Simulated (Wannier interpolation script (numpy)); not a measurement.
# How Pt turns charge current into spin current

Pt (space group Im3̄m, No. 229); a = 3.168 Å. Bands with spin–orbit coupling from PBE in the unnamed code were turned into Wannier functions on 6 × 6 × 6 k-points and interpolated to 114 × 114 × 114 for the sum, with Fermi occupations at 100 K. The component σ^z_xy gives the flow along x of spin along z when the field points along y; the unit is (ħ/e) S/cm, and numbers given in ħ/2e are twice as large. In this cubic crystal one number holds for every such set of perpendicular axes, up to the sign.

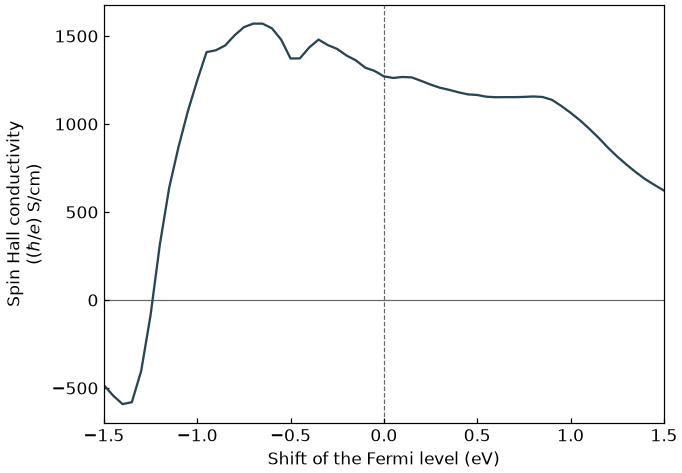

At the Fermi level the spin Hall conductivity is 1270 (ħ/e) S/cm. Within 0.1 eV to either side it stays between 1260 and 1320 (ħ/e) S/cm. The sign changes at about −1.25 eV. The curve lies farthest from zero at −0.70 eV, with 1570 (ħ/e) S/cm. Other potentials or Wannier functions can move such values by a tenth or more. Small kinks in the curve can come from the finite mesh. Across the transition series the intrinsic value tends to be negative up to about half filling of the d shell and positive beyond. Pt, with 10 valence electrons, follows that rule. Moving along the axis means filling or emptying the same bands, so it only hints at what an alloy would do. Impurity scattering (skew scattering, side jump) isn't included. This is not the usual form of Pt, which has the space group Fm3̄m.

Values given without a source come from calculations.

The run (Wannier interpolation script, sums over meshes up to 114×114×114, PBE, spin-orbit, Pt, 1 atom, k-mesh 6×6×6, cutoff 420 eV) took 35 s on 2 threads of Arm Neoverse V2, shared host. The earlier runs whose files it reads are not counted.
